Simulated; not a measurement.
# Hf: vibrational heat capacity

Hf in the cubic space group Fm3̄m, with a = 4.339 Å. The phonons behind the curve were computed with LDA from force constants that density-functional perturbation theory gave on 4 × 4 × 4 wavevectors (a plane-wave cutoff of 789 eV and 12 × 12 × 12 k-points).

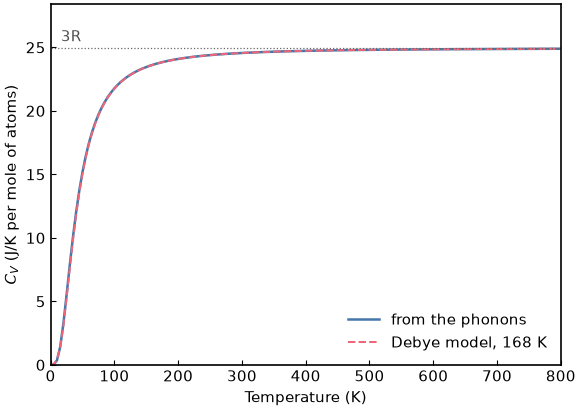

At 300 K the heat capacity is 24.6 J/K per mole of atoms, 98 % of the classical 3R = 24.9. Half of 3R is reached at 41 K and 90 % at 114 K. The highest phonon frequency is 142 cm⁻¹, which corresponds to 204 K: far below that temperature the stiffest modes are hardly excited. The dashed line is a Debye model with 168 K, taken from the second moment of the spectrum. It departs most near 30 K, where it is 0.3 J/K lower than the sum over the computed modes. The calculation is harmonic and at constant volume, so a measured heat capacity at constant pressure lies somewhat higher at high temperature.

Hf normally takes another structure (P6₃/mmc).

Measured cost: 2.1 min on 4 threads of Arm Neoverse V2, shared host (DFPT phonons and electron-phonon coupling, LDA, Hf, 1 atom, k-mesh 12×12×12, cutoff 789.1 eV, q-mesh 4×4×4).
